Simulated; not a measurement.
# Charge state +1 of H_i (6-fold void) in CaWO4 (I4_1/a)

Aim: the structure, spin and electronic states of H_i (6-fold void) in CaWO4 (I4_1/a) with charge +1. The model is a cell of 144 host atoms with 1 H put in.

Main program and level: unnamed code; plane-wave PAW DFT, PBEsol; relaxation and single points of a defect supercell at fixed charge in a uniform background.

## Step 1: Set-up

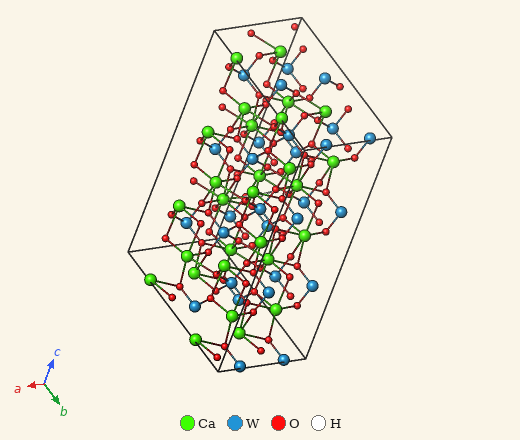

Start, viewed slightly off an axis; calcium green, tungsten blue, oxygen red, hydrogen white. Bonds to atoms that aren't drawn are left out. H lies hidden behind other atoms in this view. Some periodic images of atoms are drawn too.

The cell holds 145 atoms: 24 Ca, 24 W, 96 O and 1 H. Its edges and angles: a = 13.462 Å, b = 13.462 Å, c = 20.193 Å, α = 134.3°, β = 134.3°, γ = 66.6°. It derives from CaWO4 (space group I4_1/a). Nearest the centre at fractional (0.768, 0.518, 0.500): H145 at 0.00 Å, O130 at 2.08 Å, O93 at 2.08 Å, O89 at 2.09 Å, O126 at 2.09 Å, O131 at 2.27 Å, O96 at 2.27 Å, W123 at 2.42 Å. The cell carries charge +1.

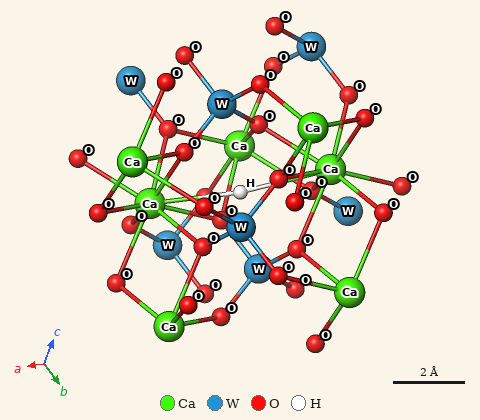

The atoms within 5 Å of the centre.

The host's dielectric constants go in as inputs: (3.90, 3.90, 3.98) for the electrons alone, (12.13, 12.13, 10.21) with the ions, from a response run on this crystal (DFPT, PBEsol) at that run's own cell.

The cell's shortest repeat is 12.4 Å.

## Step 2: Geometry, PBEsol

Each atom starts 0.08 Å or so off its site in a random direction. Forces are taken at the zone centre alone. The cell holds 1 electron fewer than the neutral one, with a uniform background that keeps it neutral on the whole.

The input, qp1.relax_smeared/input.yaml:

```yaml
crystal:
  lattice:
    - [-2.61152064, 2.61152064, 5.62740027]
    - [2.61152064, -2.61152064, 5.62740027]
    - [2.61152064, 2.61152064, -5.62740027]
  atoms:
    - { symbol: Ca, position: [0.25, 0.75, 0.5] }
    - { symbol: Ca, position: [0.5, 0.5, 0.0] }
    - { symbol: W, position: [0.75, 0.25, 0.5] }
    - { symbol: W, position: [0.0, 0.0, 0.0] }
    - { symbol: O, position: [0.15471456, 0.75730449, 0.0859642] }
    - { symbol: O, position: [0.6713403, 0.06875036, 0.9140358] }
    - { symbol: O, position: [0.59528544, 0.49269551, 0.4140358] }
    - { symbol: O, position: [0.0786597, 0.18124964, 0.5859642] }
    - { symbol: O, position: [0.50730449, 0.9213403, 0.10258993] }
    - { symbol: O, position: [0.81875036, 0.40471456, 0.89741007] }
    - { symbol: O, position: [0.24269551, 0.3286597, 0.39741007] }
    - { symbol: O, position: [0.93124964, 0.84528544, 0.60258993] }
  supercell: [2, 2, 3]
  defects:
    - { interstitial: { symbol: H, position: [0.767532, 0.517532, 0.5] } }
total_charge: 1
basis:
  ecutwfc: 420
  xc_grid: 2
hamiltonian:
  xc: pbesol
kpoints:
  mp_grid: { grid: [1, 1, 1] }
scf:
  occupations: { method: fermi_dirac, width: 0.01 }
  max_iter: 80
output:
  forces: true
  charged_corrections: { epsilon: [3.9, 3.9, 3.98], static_epsilon: [12.13, 12.13, 10.21] }
relax:
  f_tol: 0.01
  max_steps: 80
  random_displacement: { amplitude: 0.08, seed: 7 }
checkpoint:
  write: "../qp1.relax_smeared.run"
  compress: false
  write_wavefunctions: true
  write_every: 100000
```

Started as:

```console
> dft run input.yaml --threads 4 --pin off --max-ram 15073MiB --backend cpu --events-out ev --progress --plain --runs-dir out
```

Numbers of over 12 decimals in the logs are rounded to 6 here.

The program printed:

```text
[... repeated set-up lines and file paths are left out, and long positions are rounded to six places ...]
Engine: dft, aarch64-unknown-linux-gnu
Pseudopotentials: kind: paw
Pseudopotential: Ca, paw, valence charge 10, recommended cutoff 420 eV (normal), Ca.paw
Pseudopotential: W, paw, valence charge 14, recommended cutoff 420 eV (normal), W.paw
Pseudopotential: O, paw, valence charge 6, recommended cutoff 420 eV (normal), O.paw
Pseudopotential: H, paw, valence charge 1, recommended cutoff 420 eV (normal), H.paw
Functional definition: PBEsol
  exchange = pbesol_x
  correlation = pbesol_c
Crystal: 145 atoms, lattice volume = 1842.197 Å³
Basis set: ecut = 420 eV, 36007 PW (Γ), exchange–correlation on 180×180×270 points (8 copies of the dense FFT grid, shifted against one another)
Bands: 721, of which v1, the nominal top of the filled ones, is band 576 counted from 1 (575 counted from 0)
Symmetry: 1 space group operations
k-points: 1
Non-local potential: Ca, projectors of the file, l = 0: 3, l = 1: 2, l = 2: 2
Non-local potential: W, projectors of the file, l = 0: 3, l = 1: 2, l = 2: 2, l = 3: 1
Non-local potential: O, projectors of the file, l = 0: 2, l = 1: 2, l = 2: 1
Non-local potential: H, projectors of the file, l = 0: 2, l = 1: 1
PAW form: soft (Blöchl's): semilocal exchange-correlation on the pseudo side does not see the compensation charge
PAW frozen core: Ca, regenerated for the run's functional, and the local potential with it (the file was generated under x = pbe(κ = 0.804, μ = 0.219515), c = pbe(β = 0.066725))
PAW frozen core: W, regenerated for the run's functional, and the local potential with it (the file was generated under x = pbe(κ = 0.804, μ = 0.219515), c = pbe(β = 0.066725))
PAW frozen core: O, regenerated for the run's functional, and the local potential with it (the file was generated under x = pbe(κ = 0.804, μ = 0.219515), c = pbe(β = 0.066725))
PAW one-centre angular grid: Ca, 110 points (default); XC on 64 Gauss nodes
PAW one-centre angular grid: W, 590 points (default); XC on 64 Gauss nodes
PAW one-centre angular grid: O, 110 points (default); XC on 64 Gauss nodes
PAW one-centre angular grid: H, 110 points (default); XC on 64 Gauss nodes
Initial density: superposition of atomic densities (neutral atoms scaled as one to the charged cell's electrons: chi_scale 0, normalization atom), corrected by the library's trained network
Initial wavefunctions: pseudopotential atomic-orbital guess
Functional: x = pbesol(κ = 0.804, μ = 0.123457), c = pbesol(β = 0.046)
SCF iter   1: F=—  HF=-343204.361266 eV  |F-HF|=—  |Δ(HF+E_count)|=         —  Δρ=1.63e-2  dr2=5.40e0  ethr=1.77e-3  ⟨swp⟩=6.0  Hψ=3064  notcnv=0  defer=54
preconditioner: auto → Resta (q_TF=auto, 2.523 Å⁻¹)  ε∞=4.5  [insulator: Δε(μ)=2.469 eV  Ē_g=13.884 eV  σ=0.010 eV  W_gap=1.00  n_scr=488 (ndim 8)  ℏωp=26.1 eV  f_vac=0.038  D(μ)=0.00/eV (n_scr^D=0)  ε∞_Penn≈4.5]
SCF iter   2: F=—  HF=-343203.263749 eV  |F-HF|=—  |Δ(HF+E_count)|=    1.10e0  Δρ=5.83e-3  dr2=8.35e-1  ethr=4.69e-4  ⟨swp⟩=2.0  Hψ=1125  notcnv=0  defer=138
SCF iter   3: F=—  HF=-343203.113107 eV  |F-HF|=—  |Δ(HF+E_count)|=   1.51e-1  Δρ=2.11e-3  dr2=1.56e-1  ethr=7.25e-5  ⟨swp⟩=4.0  Hψ=897  notcnv=0  defer=138
SCF iter   4: F=—  HF=-343203.076980 eV  |F-HF|=—  |Δ(HF+E_count)|=   3.61e-2  Δρ=1.09e-3  dr2=2.80e-2  ethr=1.36e-5  ⟨swp⟩=3.0  Hψ=1130  notcnv=0  defer=139
SCF iter   5: F=—  HF=-343203.071651 eV  |F-HF|=—  |Δ(HF+E_count)|=   5.33e-3  Δρ=4.32e-4  dr2=4.96e-3  ethr=2.43e-6  ⟨swp⟩=3.0  Hψ=969  notcnv=0  defer=139
SCF iter   6: F=—  HF=-343203.070912 eV  |F-HF|=—  |Δ(HF+E_count)|=   7.39e-4  Δρ=1.75e-4  dr2=7.07e-4  ethr=4.30e-7  ⟨swp⟩=3.0  Hψ=888  notcnv=0  defer=139
SCF iter   7: F=—  HF=-343203.070004 eV  |F-HF|=—  |Δ(HF+E_count)|=   9.09e-4  Δρ=8.13e-5  dr2=1.16e-4  ethr=6.14e-8  ⟨swp⟩=2.0  Hψ=1102  notcnv=0  defer=139
SCF iter   8: F=—  HF=-343203.070009 eV  |F-HF|=—  |Δ(HF+E_count)|=   5.84e-6  Δρ=2.76e-5  dr2=1.51e-5  ethr=1.01e-8  ⟨swp⟩=2.0  Hψ=962  notcnv=0  defer=139
SCF iter   9: F=—  HF=-343203.070012 eV  |F-HF|=—  |Δ(HF+E_count)|=   2.84e-6  Δρ=1.74e-5  dr2=5.50e-6  ethr=2.17e-10  ⟨swp⟩=4.0  Hψ=2233  notcnv=0
SCF iter  10: F=-343203.070012 eV  HF=-343203.070012 eV  |F-HF|=2.40e-7  |Δ(HF+E_count)|=   2.79e-8  Δρ=5.06e-6  dr2=3.80e-7  ethr=2.17e-10  ⟨swp⟩=3.0  Hψ=1747  notcnv=0
SCF 1 converged in 10 iterations: F = -343203.070012 eV  dr2 = 3.80e-7
  greatest PAW one-centre occupation: 1.000 electrons in one spin orbital (limit 2), on the W atom at site 15 (counted from 0), in its partial waves of l = 0
relax step   1: F+E_penalty+E_count = -343203.07001246 eV  Δ(F+E_penalty+E_count) = +0.000e0 eV  max|allowed force component| = 6.802e0 eV/Å  Δτ_max = 0.0000 Å  (10 SCF iters, dr2 threshold 2.50e-6 eV, accepted)
[... the SCF cycles and remarks between the steps are left out from here to the last step ...]
relax step   2: F+E_penalty+E_count = -343212.99598353 eV  Δ(F+E_penalty+E_count) = -9.926e0 eV  max|allowed force component| = 1.119e0 eV/Å  Δτ_max = 0.1948 Å  (7 SCF iters, dr2 threshold 1.00e-4 eV, accepted)
relax step   3: F+E_penalty+E_count = -343214.37422827 eV  Δ(F+E_penalty+E_count) = -1.378e0 eV  max|allowed force component| = 2.191e0 eV/Å  Δτ_max = 0.1948 Å  (7 SCF iters, dr2 threshold 7.83e-5 eV, accepted)
relax step   4: F+E_penalty+E_count = -343215.52431639 eV  Δ(F+E_penalty+E_count) = -1.150e0 eV  max|allowed force component| = 2.177e0 eV/Å  Δτ_max = 0.1975 Å  (6 SCF iters, dr2 threshold 1.00e-4 eV, accepted)
relax step   5: F+E_penalty+E_count = -343215.11322342 eV  Δ(F+E_penalty+E_count) = +4.111e-1 eV  max|allowed force component| = 8.539e0 eV/Å  Δτ_max = 0.1958 Å  (6 SCF iters, dr2 threshold 1.00e-4 eV, rejected (line search))
relax step   6: F+E_penalty+E_count = -343215.89528410 eV  Δ(F+E_penalty+E_count) = -3.710e-1 eV  max|allowed force component| = 1.497e0 eV/Å  Δτ_max = 0.0951 Å  (9 SCF iters, accepted)
relax step   7: F+E_penalty+E_count = -343216.06643716 eV  Δ(F+E_penalty+E_count) = -1.712e-1 eV  max|allowed force component| = 4.737e-1 eV/Å  Δτ_max = 0.0973 Å  (5 SCF iters, dr2 threshold 1.00e-4 eV, accepted)
relax step   8: F+E_penalty+E_count = -343216.18727588 eV  Δ(F+E_penalty+E_count) = -1.208e-1 eV  max|allowed force component| = 3.634e-1 eV/Å  Δτ_max = 0.1480 Å  (6 SCF iters, dr2 threshold 2.25e-5 eV, accepted)
relax step   9: F+E_penalty+E_count = -343216.27446821 eV  Δ(F+E_penalty+E_count) = -8.719e-2 eV  max|allowed force component| = 3.532e-1 eV/Å  Δτ_max = 0.1929 Å  (7 SCF iters, dr2 threshold 1.32e-5 eV, accepted)
relax step  10: F+E_penalty+E_count = -343216.31558338 eV  Δ(F+E_penalty+E_count) = -4.112e-2 eV  max|allowed force component| = 3.170e-1 eV/Å  Δτ_max = 0.1477 Å  (6 SCF iters, dr2 threshold 7.34e-5 eV, accepted)
relax step  11: F+E_penalty+E_count = -343216.36045899 eV  Δ(F+E_penalty+E_count) = -4.488e-2 eV  max|allowed force component| = 1.955e-1 eV/Å  Δτ_max = 0.0786 Å  (6 SCF iters, dr2 threshold 8.10e-5 eV, accepted)
relax step  12: F+E_penalty+E_count = -343216.36159445 eV  Δ(F+E_penalty+E_count) = -1.135e-3 eV  max|allowed force component| = 3.234e-1 eV/Å  Δτ_max = 0.0904 Å  (7 SCF iters, dr2 threshold 1.45e-5 eV, accepted)
relax step  13: F+E_penalty+E_count = -343216.37909809 eV  Δ(F+E_penalty+E_count) = -1.750e-2 eV  max|allowed force component| = 8.322e-2 eV/Å  Δτ_max = 0.0256 Å  (5 SCF iters, dr2 threshold 3.97e-5 eV, accepted)
relax step  14: F+E_penalty+E_count = -343216.38126983 eV  Δ(F+E_penalty+E_count) = -2.172e-3 eV  max|allowed force component| = 3.902e-2 eV/Å  Δτ_max = 0.0152 Å  (7 SCF iters, dr2 threshold 4.59e-7 eV, accepted)
relax step  15: F+E_penalty+E_count = -343216.38236369 eV  Δ(F+E_penalty+E_count) = -1.094e-3 eV  max|allowed force component| = 7.572e-2 eV/Å  Δτ_max = 0.0092 Å  (7 SCF iters, dr2 threshold 1.01e-7 eV, accepted)
relax step  16: F+E_penalty+E_count = -343216.38236188 eV  Δ(F+E_penalty+E_count) = +1.803e-6 eV  max|allowed force component| = 5.087e-2 eV/Å  Δτ_max = 0.0064 Å  (5 SCF iters, dr2 threshold 1.26e-6 eV, rejected (line search))
relax step  17: F+E_penalty+E_count = -343216.38236369 eV  Δ(F+E_penalty+E_count) = -7.916e-9 eV  max|allowed force component| = 7.576e-2 eV/Å  Δτ_max = 0.0000 Å  (7 SCF iters, accepted)
relax step  18: F+E_penalty+E_count = -343216.38236284 eV  Δ(F+E_penalty+E_count) = +8.579e-7 eV  max|allowed force component| = 5.054e-2 eV/Å  Δτ_max = 0.0064 Å  (4 SCF iters, dr2 threshold 5.74e-6 eV, rejected (line search))
relax step  19: F+E_penalty+E_count = -343216.38268950 eV  Δ(F+E_penalty+E_count) = -3.258e-4 eV  max|allowed force component| = 3.532e-2 eV/Å  Δτ_max = 0.0031 Å  (6 SCF iters, accepted)
relax step  20: F+E_penalty+E_count = -343216.38304978 eV  Δ(F+E_penalty+E_count) = -3.603e-4 eV  max|allowed force component| = 9.370e-3 eV/Å  Δτ_max = 0.0110 Å  (7 SCF iters, dr2 threshold 2.71e-7 eV, accepted)
iter 1 solved again at ethr=3.60e-12 eV; its pass at ethr=3.10e-3 eV (dr2=4.14e-8 eV) is discarded
SCF iter   1: F=—  HF=-343216.383042 eV  |F-HF|=—  |Δ(HF+E_count)|=         —  Δρ=1.34e-6  dr2=4.16e-8  ethr=3.60e-12  ⟨swp⟩=2.0  Hψ=2004  notcnv=0  defer=141
SCF iter   2: F=-343216.383050 eV  HF=-343216.383050 eV  |F-HF|=5.76e-9  |Δ(HF+E_count)|=   7.84e-6  Δρ=7.79e-7  dr2=1.68e-8  ethr=3.60e-12  ⟨swp⟩=3.0  Hψ=1747  notcnv=0
SCF 21 converged in 2 iterations: F = -343216.383050 eV  dr2 = 1.68e-8
relax step  21: F+E_penalty+E_count = -343216.38304979 eV  Δ(F+E_penalty+E_count) = -1.036e-8 eV  max|allowed force component| = 9.366e-3 eV/Å  Δτ_max = 0.0000 Å  (2 SCF iters, accepted)
NSCF: frozen V_eff on 1 k-points
the band table was solved once a step of the walk had ended and its energy, with any forces and stress, was formed, with the checks that follow a solve (2557 applications of the Hamiltonian). They found nothing against the state; [...]
SCF converged after 2 iterations
Free energy (F): -343216.383050 eV
Harris-Foulkes:  -343216.383050 eV  (|F-HF|=5.76e-9)
Internal energy: -343216.383050 eV  (E = F + TS)
E sigma→0 (E₀):  -343216.383050 eV
Fermi energy:    9.265128 eV
--- Per-component energies (eV) ---
  E_band       = -9374.298257
  E_kinetic    = 34167.818189
  E_local      = -75597.016816  (includes V_loc(G=0)·N_el)
  E_nonlocal   = 6234.565891
  E_hartree    = 26278.765021
  E_xc         = -16580.183367
  E_vxc        = -18733.443012  (∫ρ·V_xc dr)
  E_paw        = -237154.330106  (= ΣΔE_a)
  E_vpaw       = -8003.983688  (= ΣTr[D̂ρ^β])
  E_aug_tail   = 0.231877  (compensation charges beyond the density's cutoff)
  E_ewald      = -80577.795454
  E_core_change = 11.561715  (= ΣΔE_core)
  E_smearing   = -0.000000  (= −TS)
  E_closure    = 0.000000  (closes the sum)
  E_deformation_potential = 17.157017  (in the stress; not in F)
  Σ components = -343216.383050   (vs F -343216.383050, Δ=0.00e0)
--- Forces (eV/Å), atoms counted from 1 ---
  atom   1  Ca    -0.00158556     0.00008052    -0.00008793
  atom   2  Ca    -0.00011805     0.00037714    -0.00120637
  [... 61 atoms left out ...]
  atom  64  W      0.00381402    -0.00099559    -0.00936561
  [... 24 atoms left out ...]
  atom  89  O      0.00030987    -0.00328369     0.00142147
  [... 3 atoms left out ...]
  atom  93  O     -0.00127363    -0.00158625     0.00071825
  [... 2 atoms left out ...]
  atom  96  O     -0.00725822    -0.00559339     0.00477893
  [... 26 atoms left out ...]
  atom 123  W      0.00332371     0.00456186    -0.00116469
  [... 2 atoms left out ...]
  atom 126  O     -0.00308293    -0.00546036     0.00845399
  [... 3 atoms left out ...]
  atom 130  O     -0.00110939    -0.00075553     0.00235745
  atom 131  O      0.00031727    -0.00088292    -0.00088174
  [... 2 atoms left out ...]
  atom 134  Ca    -0.00248278    -0.00035234    -0.00034610
  [... 10 atoms left out ...]
  atom 145  H      0.00541059     0.00475856    -0.00403444
  max |Σ_I F_I| component: 3.26e-5 eV/Å
--- Charged-cell corrections in eV (Makov–Payne, q = +1.000 e, ε = [12.130, 12.130, 10.210]) ---
  F (periodic)     = -343216.383050  (uncorrected; the corrections below are reported, never added to it)
  E_corr1          = +0.147596  (monopole, q²α_M/2ε̄L, of the cell on which ε is isotropic)
  F Makov-Payne    = -343216.235454  (F + E_corr1; no measured alignment; for a localised charge, not one spread in a band: unchecked)
  no potential alignment in this run, which stands beside a crystal: run the host's input off dft write-host-input, and read the two finished runs by dft place-levels (neither reads a slab, a wire or a sheet, whose cell leaves a vacuum)
--- Band table (eV) ---
  k-point 0: bands = ["-66.6209", "-66.2400", "-66.1934", "-66.1479", [... 713 left out ...] "15.2400", "15.2636", "15.2696", "15.2802"]
--- Relaxed structure (21 steps of the walk, 18 accepted, 0 SCFs on fresh bases) ---
  F+E_penalty+E_count = -343216.38304979 eV   max|allowed force component| = 9.366e-3 eV/Å
  atoms:
    - { symbol: Ca, position: [0.125269, 0.375738, 0.167218] }
    - { symbol: Ca, position: [0.253290, 0.251147, 0.003045] }
    [... 61 atoms left out ...]
    - { symbol: W, position: [-0.001893, 0.491496, 0.666969] }
    [... 24 atoms left out ...]
    - { symbol: O, position: [0.599697, 0.391541, 0.381600] }
    [... 3 atoms left out ...]
    - { symbol: O, position: [0.761951, 0.464441, 0.374418] }
    [... 2 atoms left out ...]
    - { symbol: O, position: [0.973751, 0.420596, 0.542152] }
    [... 26 atoms left out ...]
    - { symbol: W, position: [0.878709, 0.630824, 0.501142] }
    [... 2 atoms left out ...]
    - { symbol: O, position: [0.810098, 0.532083, 0.612935] }
    [... 3 atoms left out ...]
    - { symbol: O, position: [0.906788, 0.707627, 0.630380] }
    - { symbol: O, position: [0.616971, 0.668634, 0.465341] }
    [... 2 atoms left out ...]
    - { symbol: Ca, position: [0.745289, 0.763162, 0.668783] }
    [... 10 atoms left out ...]
    - { symbol: H, position: [0.742465, 0.485455, 0.523758] }
```

Run time: 13 min. Hardware: 4 threads of Arm Neoverse V1, shared host; peak memory 4.2 GiB; 49 min of CPU time.

Step by step:

```csv
step,energy less that of the first step (eV),largest force component (eV/Å)
1,0.0000,6.8017
2,-9.9260,1.1190
3,-11.3042,2.1907
4,-12.4543,2.1769
5,-12.0432,8.5386
6,-12.8253,1.4971
7,-12.9964,0.4737
8,-13.1173,0.3634
9,-13.2045,0.3532
10,-13.2456,0.3170
11,-13.2904,0.1955
12,-13.2916,0.3234
13,-13.3091,0.0832
14,-13.3113,0.0390
15,-13.3124,0.0757
16,-13.3124,0.0509
17,-13.3124,0.0758
18,-13.3124,0.0505
19,-13.3127,0.0353
20,-13.3130,0.0094
21,-13.3130,0.0094
```

Relaxation steps 5, 16, 18 were tried and not accepted.

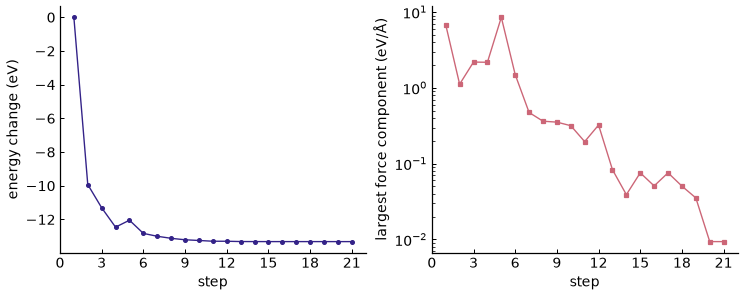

Energy and largest force along the relaxation.

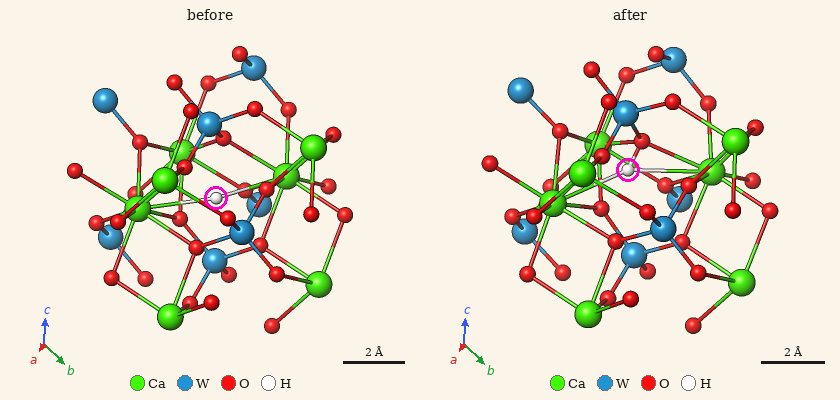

Before and after: the atoms that start within 5 Å of the centre. H145, which moves most, is ringed if it is among them.

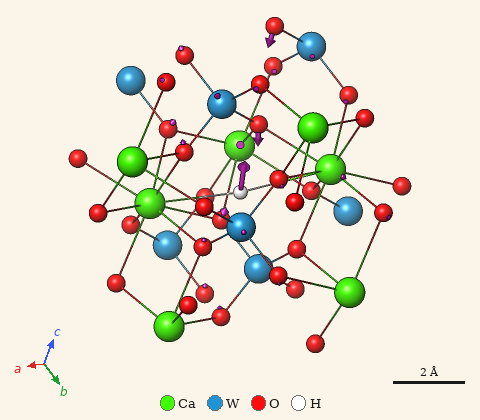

Displacements in the relaxation from the typed sites near the centre, exaggerated, the mean shift taken out; the longest in the cell stands for 1.08 Å.

The atoms that moved most (Å, from the sites as typed, ahead of the random displacement, the mean shift of all atoms taken out):

```
 atom      dx      dy      dz  length
 H145   0.147   0.222  -1.046   1.080
  O68  -0.173  -0.305   0.108   0.367
 O126  -0.077  -0.319   0.108   0.345
  O89   0.102   0.202   0.063   0.235
 Ca85  -0.002  -0.067  -0.174   0.186
  O91   0.107   0.123   0.043   0.169
Ca134   0.108  -0.078   0.057   0.144
  W64  -0.035   0.036  -0.124   0.134
```

The largest force component ends at 0.0094 eV/Å, within the tolerance of 0.01 eV/Å. The energy fell by 13.31 eV, counted from the randomly displaced start.

Neighbours of H145 at the end:

```
 atom  distance (Å)
 O126         1.024
  O89         1.637
 Ca85         2.358
  W64         2.489
  O91         2.499
 O128         2.597
Ca134         2.685
  O96         2.696
```

Among the atoms that came to bonding distance: O126–H145 1.02 Å (from 2.09).

[end of part 1 of 2]

[Logs are printed without paths, hosts, clocks, repeated set-up lines and the standing remarks that a program may print on its own settings, such as how far it seeks lower states.]

[Hosts, paths, dates, database ids (printed as entryN), source tags and the programs' standing remarks are cut or masked in the printed files.]

[A defect's name tells the site on which it was built; relaxed atoms can leave that site.]

[For some hosts the program warned that the k-mesh of the response run may be too coarse for force constants and the static dielectric constant; such warnings are not shown here.]
